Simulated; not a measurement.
System: TaRu.

```xyz
2
Lattice="2.8758 0.0000 0.0000 0.0000 2.8758 0.0000 0.0000 0.0000 3.5430" Properties=species:S:1:pos:R:3 pbc="T T T"
Ta    1.4379    1.4379    1.7715
Ru    0.0000    0.0000    0.0000
```

Space group P4/mmm; computed pressure about 17 GPa in this cell; computed without spin polarisation.

Theory: DFT PBEsol, scalar-relativistic, plane waves, PAW.

What can the converged valence pseudo-density and electron localisation function tell about the bonding?

Ta–Ru (2.70 Å): the density is about 0.4 e/Å³ at the midpoint; the ELF is about 0.30 at the midpoint.
Ta–Ta (2.88 Å): the density is about 0.3 e/Å³ at the midpoint; the ELF is about 0.25 at the midpoint (no shared electron pair shows on this line).
Ru–Ru (2.88 Å): the density is about 0.32 e/Å³ at the midpoint; the ELF is about 0.35 at the midpoint.

Does the calculation make it a metal, or give it a gap?

It is gapless in this calculation (a metal or semimetal).

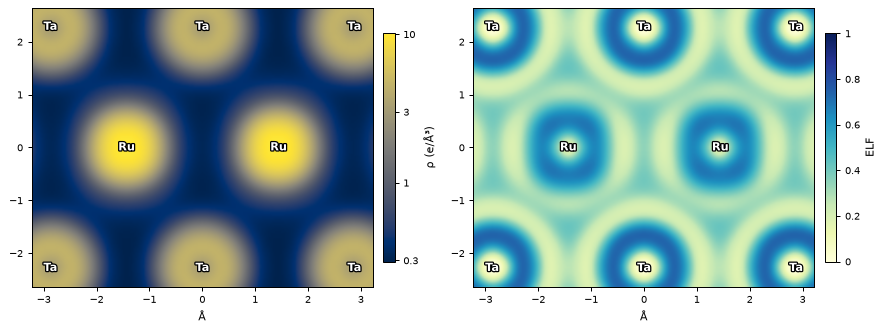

Computed valence pseudo-density and electron localisation function on the (011) plane of the conventional cell, in this order. 

Cost: the PBEsol single point behind this (2 atoms in its input) took 24 s of wall time on one thread of Arm Neoverse N1, with a peak memory of 0.44 GiB. The command was `dft run input.yaml --threads 1 --pin off --max-ram 2048MiB --backend cpu --events-out ev --progress --plain --runs-dir out`. The host was shared, and the program was a development build.
